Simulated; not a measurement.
# Cl on the P site in AlP: how the atoms around it move

Cl on the P site in AlP, a crystal with space group F4̄3m: charge state −1, in a supercell of 54 atoms whose total spin moment was set to 1 μB. The atoms were relaxed with r²SCAN.

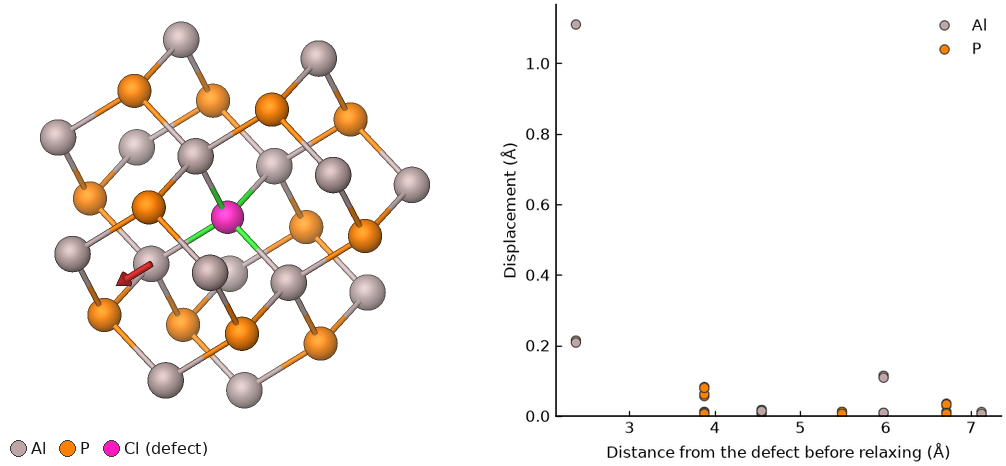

Left: the surroundings of the defect before relaxing, with arrows that show the displacements. Right: how far each other atom moves.

The nearest neighbours of the Cl atom are four Al. Their distance from it grows from 2.37 to 2.81 Å on average. They don't all do so alike: afterwards they lie between 2.52 and 3.69 Å away. Three P from farther out come as near as that, 3.77 Å away. Cl itself leaves the site's centre by 0.21 Å. The largest displacement of another atom is 1.11 Å; beyond 5.8 Å, half the shortest distance between a defect and its periodic image, no atom moves by more than 0.12 Å.

Run time: 28 min on 4 threads of Arm Neoverse V2, shared host (relaxation of atoms, r2SCAN, spin-polarised, Al27P26Cl, 54 atoms, charge -1, k-mesh 2×2×2, cutoff 500 eV).
